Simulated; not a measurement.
**Molecular dynamics, with input and output: CH$_{5}$AlOS (part 1 of 3)**

The run: molecular dynamics of CH$_{5}$AlOS. Method and program: RKS r2SCAN-rvv10/def2-SVP.

The geometry comes from this level: PBE0-D4/def2-TZVP.

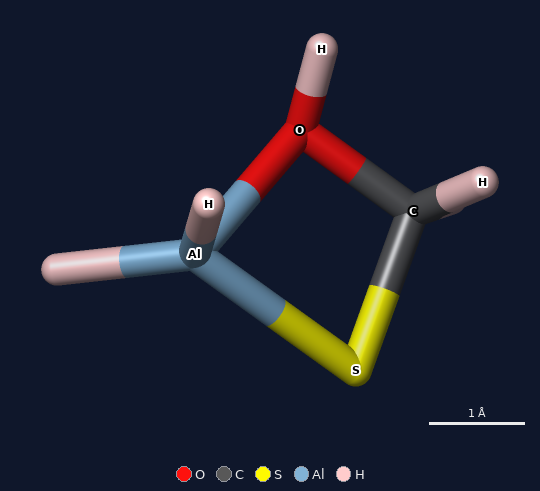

Fig. 1: The starting structure (stick view, seen at a tilt). Sticks mark near contacts.

### The input
```yaml
crystal:
  periodic: [false, false, false]
  atoms:
    - {symbol: O, position_ang: [-0.537665, 0.160685, -0.718808]}
    - {symbol: C, position_ang: [0.803179, 0.736894, -0.558019]}
    - {symbol: S, position_ang: [1.692399, -0.439780, 0.471834]}
    - {symbol: Al, position_ang: [-0.448782, -1.077970, 0.826625]}
    - {symbol: H, position_ang: [-1.212677, 0.847789, -0.764893]}
    - {symbol: H, position_ang: [0.697981, 1.714519, -0.083403]}
    - {symbol: H, position_ang: [1.250457, 0.837938, -1.546591]}
    - {symbol: H, position_ang: [-0.869498, -2.554767, 0.439270]}
    - {symbol: H, position_ang: [-1.286893, -0.271607, 1.916784]}
basis:
  gaussian: {orbitals: def2-SVP}
hamiltonian: {xc: {name: r2SCAN}, dispersion: rvv10}
md: {timestep: 1 fs, n_steps: 50, ensemble: nve, temperature: 500, initial_velocities: maxwell_boltzmann, seed: 630}
```

Launched with:
```bash
dft run in.yaml --threads 2 --pin off --events-out ev --progress --plain --max-ram 4352MiB
```

### Output
```
Functional definition: r2SCAN+rVV10
  name "r2SCAN+rVV10"
  cite "Furness, Kaplan, Ning, Perdew & Sun, J. Phys. Chem. Lett. 11, 8208 (2020) doi:10.1021/acs.jpclett.0c02405"
  cite "Furness, Kaplan, Ning, Perdew & Sun, J. Phys. Chem. Lett. 11, 9248 (2020) doi:10.1021/acs.jpclett.0c03077"
  cite "Vydrov & Van Voorhis, J. Chem. Phys. 133, 244103 (2010) doi:10.1063/1.3521275"
  cite "Sabatini, Gorni & de Gironcoli, Phys. Rev. B 87, 041108(R) (2013) doi:10.1103/PhysRevB.87.041108"
  cite "Ning et al., Phys. Rev. B 106, 075422 (2022) doi:10.1103/PhysRevB.106.075422"
  parent "r2scan"
  parameter k0 = 0.174
  parameter k1 = 0.065
  parameter a1 = 4.9479
  exchange = r2scan_x(k0 = k0, k1 = k1, a1 = a1)
  correlation = r2scan_c + rvv10(11.95, 0.0093)
989 factors; their error is unknown
mean field evaluation 1: about -20582.3299 eV, gradient 3.9e1 eV
mean field evaluation 2: about -20579.1978 eV, gradient 5.7e1 eV
mean field evaluation 4: about -20585.5484 eV, gradient 2.1e0 eV
mean field evaluation 8: about -20585.5594 eV, gradient 4.9e-2 eV
mean field evaluation 16: about -20585.5057 eV, gradient 7.4e-6 eV
mean field -20585.50572933 eV, -756.5033821961 hartree, gradient 7.8e-6 eV, S^2 0.000000; 0 other end points of the search recorded, 0 dependent functions left out
the calculation of the forces begins
reference -20585.50574036 eV, -756.5033826013 hartree; 24, 24 occupied and 65, 65 virtual orbitals, 989 factors
md step     0: t =     0.00 fs  T =   500.0 K  F+E_penalty+E_count = -20585.50572933 eV  E_kin = 0.452410 eV  conserved = -20585.05331934 eV  (26 SCF iters)
these checks for a lower state are left out or cut short: starts, cluster_reference, orbital_swaps, neighbouring_geometries, increment
989 factors; their error is unknown
mean field -20585.48445073 eV, -756.5026002218 hartree, gradient 1.5e-5 eV, S^2 0.000000; 0 other end points of the search recorded, 0 dependent functions left out
the calculation of the forces begins
reference -20585.48446180 eV, -756.5026006287 hartree; 24, 24 occupied and 65, 65 virtual orbitals, 989 factors
md step     1: t =     1.00 fs  T =   478.2 K  F+E_penalty+E_count = -20585.48445073 eV  E_kin = 0.432650 eV  conserved = -20585.05180040 eV  (29 SCF iters)
[... from here on the SCF iterations and repeated set-up lines of each step are left out, up to the last step ...]
md step     2: t =     2.00 fs  T =   396.7 K  F+E_penalty+E_count = -20585.40664853 eV  E_kin = 0.358902 eV  conserved = -20585.04774680 eV  (29 SCF iters)
md step     3: t =     3.00 fs  T =   318.1 K  F+E_penalty+E_count = -20585.33261008 eV  E_kin = 0.287863 eV  conserved = -20585.04474673 eV  (30 SCF iters)
md step     4: t =     4.00 fs  T =   291.4 K  F+E_penalty+E_count = -20585.30846184 eV  E_kin = 0.263647 eV  conserved = -20585.04481501 eV  (30 SCF iters)
md step     5: t =     5.00 fs  T =   314.9 K  F+E_penalty+E_count = -20585.33288806 eV  E_kin = 0.284890 eV  conserved = -20585.04799794 eV  (30 SCF iters)
md step     6: t =     6.00 fs  T =   338.3 K  F+E_penalty+E_count = -20585.35783699 eV  E_kin = 0.306098 eV  conserved = -20585.05173915 eV  (30 SCF iters)
md step     7: t =     7.00 fs  T =   309.3 K  F+E_penalty+E_count = -20585.33117205 eV  E_kin = 0.279837 eV  conserved = -20585.05133553 eV  (30 SCF iters)
md step     8: t =     8.00 fs  T =   241.4 K  F+E_penalty+E_count = -20585.26450608 eV  E_kin = 0.218409 eV  conserved = -20585.04609744 eV  (29 SCF iters)
md step     9: t =     9.00 fs  T =   207.5 K  F+E_penalty+E_count = -20585.23247995 eV  E_kin = 0.187764 eV  conserved = -20585.04471637 eV  (29 SCF iters)
md step    10: t =    10.00 fs  T =   226.3 K  F+E_penalty+E_count = -20585.25410809 eV  E_kin = 0.204722 eV  conserved = -20585.04938658 eV  (29 SCF iters)
md step    11: t =    11.00 fs  T =   235.7 K  F+E_penalty+E_count = -20585.26462805 eV  E_kin = 0.213273 eV  conserved = -20585.05135471 eV  (29 SCF iters)
md step    12: t =    12.00 fs  T =   200.5 K  F+E_penalty+E_count = -20585.23031919 eV  E_kin = 0.181383 eV  conserved = -20585.04893633 eV  (30 SCF iters)
md step    13: t =    13.00 fs  T =   150.4 K  F+E_penalty+E_count = -20585.18211032 eV  E_kin = 0.136092 eV  conserved = -20585.04601844 eV  (30 SCF iters)
md step    14: t =    14.00 fs  T =   130.8 K  F+E_penalty+E_count = -20585.16326888 eV  E_kin = 0.118313 eV  conserved = -20585.04495579 eV  (30 SCF iters)
md step    15: t =    15.00 fs  T =   159.7 K  F+E_penalty+E_count = -20585.19052036 eV  E_kin = 0.144456 eV  conserved = -20585.04606401 eV  (29 SCF iters)
md step    16: t =    16.00 fs  T =   218.1 K  F+E_penalty+E_count = -20585.24633971 eV  E_kin = 0.197382 eV  conserved = -20585.04895796 eV  (29 SCF iters)
md step    17: t =    17.00 fs  T =   259.2 K  F+E_penalty+E_count = -20585.28652157 eV  E_kin = 0.234517 eV  conserved = -20585.05200479 eV  (29 SCF iters)
md step    18: t =    18.00 fs  T =   242.0 K  F+E_penalty+E_count = -20585.27004140 eV  E_kin = 0.218981 eV  conserved = -20585.05105999 eV  (30 SCF iters)
md step    19: t =    19.00 fs  T =   189.3 K  F+E_penalty+E_count = -20585.21704460 eV  E_kin = 0.171303 eV  conserved = -20585.04574152 eV  (30 SCF iters)
md step    20: t =    20.00 fs  T =   175.7 K  F+E_penalty+E_count = -20585.20353796 eV  E_kin = 0.158968 eV  conserved = -20585.04456992 eV  (28 SCF iters)
md step    21: t =    21.00 fs  T =   219.1 K  F+E_penalty+E_count = -20585.24702836 eV  E_kin = 0.198211 eV  conserved = -20585.04881693 eV  (30 SCF iters)
md step    22: t =    22.00 fs  T =   261.7 K  F+E_penalty+E_count = -20585.28782246 eV  E_kin = 0.236834 eV  conserved = -20585.05098879 eV  (29 SCF iters)
md step    23: t =    23.00 fs  T =   264.3 K  F+E_penalty+E_count = -20585.28879289 eV  E_kin = 0.239170 eV  conserved = -20585.04962275 eV  (29 SCF iters)
md step    24: t =    24.00 fs  T =   242.0 K  F+E_penalty+E_count = -20585.26619926 eV  E_kin = 0.219002 eV  conserved = -20585.04719759 eV  (30 SCF iters)
md step    25: t =    25.00 fs  T =   232.1 K  F+E_penalty+E_count = -20585.25588123 eV  E_kin = 0.209971 eV  conserved = -20585.04591039 eV  (30 SCF iters)
md step    26: t =    26.00 fs  T =   254.0 K  F+E_penalty+E_count = -20585.27684963 eV  E_kin = 0.229797 eV  conserved = -20585.04705300 eV  (30 SCF iters)
md step    27: t =    27.00 fs  T =   288.6 K  F+E_penalty+E_count = -20585.31112211 eV  E_kin = 0.261144 eV  conserved = -20585.04997831 eV  (29 SCF iters)
md step    28: t =    28.00 fs  T =   291.3 K  F+E_penalty+E_count = -20585.31539377 eV  E_kin = 0.263541 eV  conserved = -20585.05185241 eV  (31 SCF iters)
md step    29: t =    29.00 fs  T =   240.5 K  F+E_penalty+E_count = -20585.26674909 eV  E_kin = 0.217644 eV  conserved = -20585.04910550 eV  (31 SCF iters)
md step    30: t =    30.00 fs  T =   184.0 K  F+E_penalty+E_count = -20585.21045756 eV  E_kin = 0.166482 eV  conserved = -20585.04397600 eV  (30 SCF iters)
md step    31: t =    31.00 fs  T =   191.8 K  F+E_penalty+E_count = -20585.21860443 eV  E_kin = 0.173580 eV  conserved = -20585.04502478 eV  (29 SCF iters)
md step    32: t =    32.00 fs  T =   250.8 K  F+E_penalty+E_count = -20585.27714864 eV  E_kin = 0.226972 eV  conserved = -20585.05017685 eV  (29 SCF iters)
md step    33: t =    33.00 fs  T =   287.9 K  F+E_penalty+E_count = -20585.31201140 eV  E_kin = 0.260515 eV  conserved = -20585.05149686 eV  (30 SCF iters)
md step    34: t =    34.00 fs  T =   274.8 K  F+E_penalty+E_count = -20585.29790530 eV  E_kin = 0.248608 eV  conserved = -20585.04929691 eV  (30 SCF iters)
md step    35: t =    35.00 fs  T =   239.6 K  F+E_penalty+E_count = -20585.26386412 eV  E_kin = 0.216832 eV  conserved = -20585.04703174 eV  (30 SCF iters)
md step    36: t =    36.00 fs  T =   219.7 K  F+E_penalty+E_count = -20585.24478242 eV  E_kin = 0.198803 eV  conserved = -20585.04597969 eV  (29 SCF iters)
md step    37: t =    37.00 fs  T =   233.3 K  F+E_penalty+E_count = -20585.25758391 eV  E_kin = 0.211116 eV  conserved = -20585.04646777 eV  (27 SCF iters)
md step    38: t =    38.00 fs  T =   271.3 K  F+E_penalty+E_count = -20585.29416771 eV  E_kin = 0.245433 eV  conserved = -20585.04873496 eV  (31 SCF iters)
md step    39: t =    39.00 fs  T =   298.3 K  F+E_penalty+E_count = -20585.32095572 eV  E_kin = 0.269935 eV  conserved = -20585.05102080 eV  (31 SCF iters)
md step    40: t =    40.00 fs  T =   287.1 K  F+E_penalty+E_count = -20585.30915831 eV  E_kin = 0.259788 eV  conserved = -20585.04937011 eV  (31 SCF iters)
md step    41: t =    41.00 fs  T =   267.8 K  F+E_penalty+E_count = -20585.28742830 eV  E_kin = 0.242306 eV  conserved = -20585.04512181 eV  (31 SCF iters)
md step    42: t =    42.00 fs  T =   296.2 K  F+E_penalty+E_count = -20585.31432849 eV  E_kin = 0.268018 eV  conserved = -20585.04631053 eV  (30 SCF iters)
md step    43: t =    43.00 fs  T =   355.5 K  F+E_penalty+E_count = -20585.37293140 eV  E_kin = 0.321701 eV  conserved = -20585.05123079 eV  (29 SCF iters)
md step    44: t =    44.00 fs  T =   374.8 K  F+E_penalty+E_count = -20585.39152015 eV  E_kin = 0.339117 eV  conserved = -20585.05240289 eV  (31 SCF iters)
md step    45: t =    45.00 fs  T =   329.4 K  F+E_penalty+E_count = -20585.34743571 eV  E_kin = 0.298034 eV  conserved = -20585.04940216 eV  (31 SCF iters)
md step    46: t =    46.00 fs  T =   261.1 K  F+E_penalty+E_count = -20585.28203627 eV  E_kin = 0.236289 eV  conserved = -20585.04574714 eV  (32 SCF iters)
md step    47: t =    47.00 fs  T =   227.7 K  F+E_penalty+E_count = -20585.25030719 eV  E_kin = 0.206054 eV  conserved = -20585.04425310 eV  (32 SCF iters)
md step    48: t =    48.00 fs  T =   253.4 K  F+E_penalty+E_count = -20585.27519100 eV  E_kin = 0.229277 eV  conserved = -20585.04591442 eV  (30 SCF iters)
md step    49: t =    49.00 fs  T =   311.0 K  F+E_penalty+E_count = -20585.33106494 eV  E_kin = 0.281373 eV  conserved = -20585.04969157 eV  (31 SCF iters)
these checks for a lower state are left out or cut short: starts, cluster_reference, orbital_swaps, neighbouring_geometries, increment
989 factors; their error is unknown
mean field -20585.36236506 eV, -756.4981136561 hartree, gradient 1.5e-5 eV, S^2 0.000000; 0 other end points of the search recorded, 0 dependent functions left out
the calculation of the forces begins
reference -20585.36237623 eV, -756.4981140667 hartree; 24, 24 occupied and 65, 65 virtual orbitals, 989 factors
989 factors; their error is unknown
mean field evaluation 416: about -20585.3624 eV, gradient 2.5e-2 eV
mean field -20585.36236506 eV, -756.4981136561 hartree, gradient 1.5e-5 eV, S^2 0.000000; 1 other end points of the search recorded, 0 dependent functions left out
the calculation of the forces begins
reference -20585.36237623 eV, -756.4981140667 hartree; 24, 24 occupied and 65, 65 virtual orbitals, 989 factors
md step    50: t =    50.00 fs  T =   342.9 K  F+E_penalty+E_count = -20585.36236506 eV  E_kin = 0.310275 eV  conserved = -20585.05209039 eV  (29 SCF iters)
```

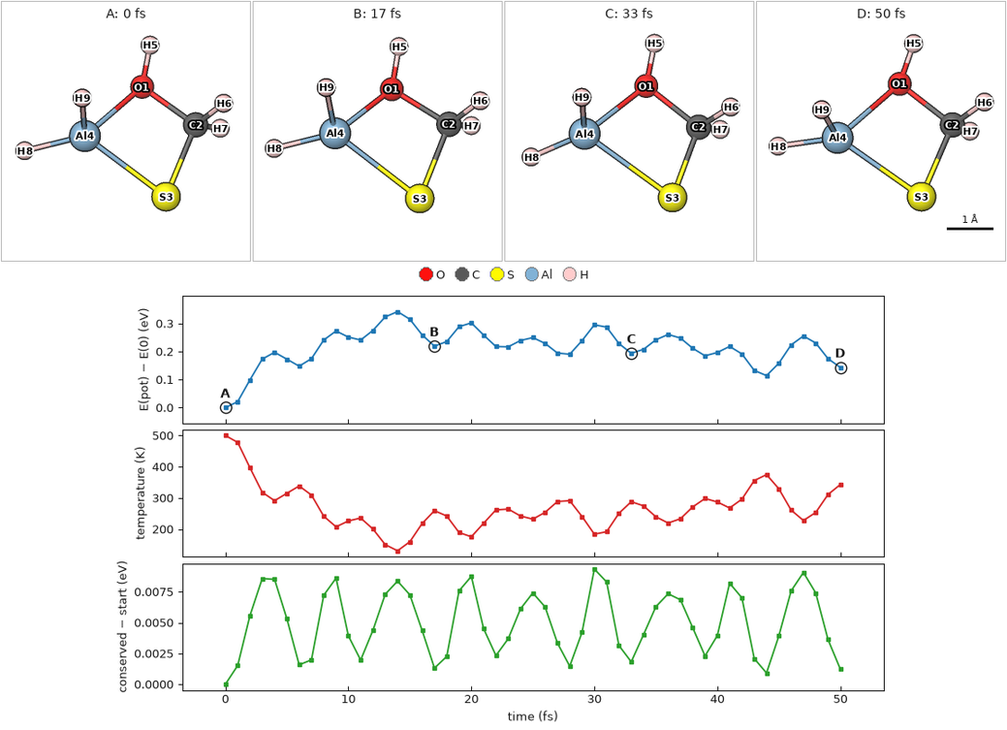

Fig. 2: Frames of the molecular dynamics (ball-and-stick, seen at a tilt) above the curves, on which the letters mark them. The trajectory kept here has 51 frames over 50 fs. The temperature starts at 500 K, ranges from 131 to 500 K and averages 272 K over the second half. The potential energy ends 0.143 eV above its first value. The conserved quantity stays within 0.0093 eV. After an unweighted best fit of the last frame on the first, the root-mean-square displacement is 0.19 Å, and H9 has moved furthest (0.42 Å).

```
Total energy: -20585.36237623 eV, -756.4981140667 hartree
Atom 0 at    -0.558880     0.244397    -0.729000 Å, force     0.515535    -0.327987     0.561801 eV/Å
Atom 1 at     0.836762     0.735585    -0.649220 Å, force    -0.189464    -1.188304    -0.127746 eV/Å
Atom 2 at     1.691818    -0.427620     0.497976 Å, force    -0.350347     0.451022    -0.274432 eV/Å
Atom 3 at    -0.452614    -1.129699     0.852022 Å, force    -0.529252     0.078350     0.251893 eV/Å
Atom 4 at    -1.128470     1.012211    -0.841521 Å, force    -0.505782     0.112943     0.005975 eV/Å
Atom 5 at     0.773410     1.769287    -0.304545 Å, force     0.331450     0.312273     0.155459 eV/Å
Atom 6 at     1.254670     0.644052    -1.667487 Å, force     0.085873     0.256398     0.182480 eV/Å
Atom 7 at    -0.976091    -2.556534     0.323830 Å, force     0.224693     0.243076    -0.083912 eV/Å
Atom 8 at    -1.286545    -0.610330     2.188096 Å, force     0.417294     0.062228    -0.671517 eV/Å
Dipole moment:    -0.243669     0.770800    -0.546565 e Å
```

### Trajectory as extended XYZ (Å, eV, eV/Å), 48 of the 51 frames kept, from step=0 to step=50
```
9
Properties=species:S:1:pos:R:3:forces:R:3 step=0 time_fs=0.0 energy=-20585.50573 temperature=500.0
O    -0.5377    0.1607   -0.7188   -0.0032  -0.2140  -0.0244
C     0.8032    0.7369   -0.5580   -0.0209  -0.1615   0.0281
S     1.6924   -0.4398    0.4718    0.3209  -0.1492   0.1485
Al   -0.4488   -1.0780    0.8266   -0.1032  -0.1602   0.1081
H    -1.2127    0.8478   -0.7649   -0.2684   0.2666  -0.0609
H     0.6980    1.7145   -0.0834   -0.0545   0.3631   0.1282
H     1.2505    0.8379   -1.5466    0.1743   0.0699  -0.3410
H    -0.8695   -2.5548    0.4393   -0.0134  -0.0457  -0.0108
H    -1.2869   -0.2716    1.9168   -0.0317   0.0311   0.0242
9
Properties=species:S:1:pos:R:3:forces:R:3 step=1 time_fs=1.0 energy=-20585.48445 temperature=478.2
O    -0.5326    0.1584   -0.7104   -0.4825  -0.0685  -0.0776
C     0.8009    0.7375   -0.5607    0.1329   0.8217   0.1760
S     1.6965   -0.4395    0.4713    0.1949  -0.0924   0.1445
Al   -0.4533   -1.0765    0.8242    0.1589  -0.2362  -0.0391
H    -1.2366    0.8273   -0.7591    0.1037   0.0717  -0.0618
H     0.6909    1.7514   -0.0723    0.1141  -0.6914  -0.4612
H     1.2490    0.8164   -1.5662   -0.0100   0.1661   0.1172
H    -0.8838   -2.5410    0.4516   -0.0212  -0.2261  -0.0859
H    -1.3025   -0.2992    1.8879   -0.1908   0.2553   0.2881
9
Properties=species:S:1:pos:R:3:forces:R:3 step=2 time_fs=2.0 energy=-20585.40665 temperature=396.7
O    -0.5278    0.1560   -0.7021   -0.9665   0.0822  -0.1351
C     0.7987    0.7387   -0.5633    0.3101   1.4001   0.1624
S     1.7006   -0.4392    0.4708    0.0711  -0.0305   0.1385
Al   -0.4577   -1.0752    0.8218    0.4078  -0.3152  -0.1668
H    -1.2596    0.8074   -0.7539    0.4841  -0.1127  -0.0606
H     0.6849    1.7816   -0.0656    0.2291  -1.3617  -0.8347
H     1.2475    0.7964   -1.5847   -0.1694   0.2627   0.5226
H    -0.8982   -2.5294    0.4630   -0.0236  -0.3825  -0.1527
H    -1.3200   -0.3243    1.8617   -0.3428   0.4577   0.5264
9
Properties=species:S:1:pos:R:3:forces:R:3 step=3 time_fs=3.0 energy=-20585.33261 temperature=318.1
O    -0.5236    0.1538   -0.6938   -1.3011   0.1246  -0.1887
C     0.7968    0.7411   -0.5658    0.4601   1.5729   0.0866
S     1.7047   -0.4389    0.4703   -0.0452   0.0330   0.1348
Al   -0.4620   -1.0740    0.8194    0.5967  -0.3883  -0.2353
H    -1.2779    0.7865   -0.7492    0.7198  -0.1679  -0.0664
H     0.6810    1.7988   -0.0668    0.2902  -1.6388  -0.9875
H     1.2443    0.7789   -1.5982   -0.2599   0.3499   0.7702
H    -0.9129   -2.5214    0.4731   -0.0141  -0.4880  -0.2035
H    -1.3407   -0.3451    1.8406   -0.4464   0.6025   0.6896
```

The run behind this (9 atoms in its input) took 4.1 min on 2 threads of Arm Neoverse V2. The host was shared with other jobs. The program was a development build.
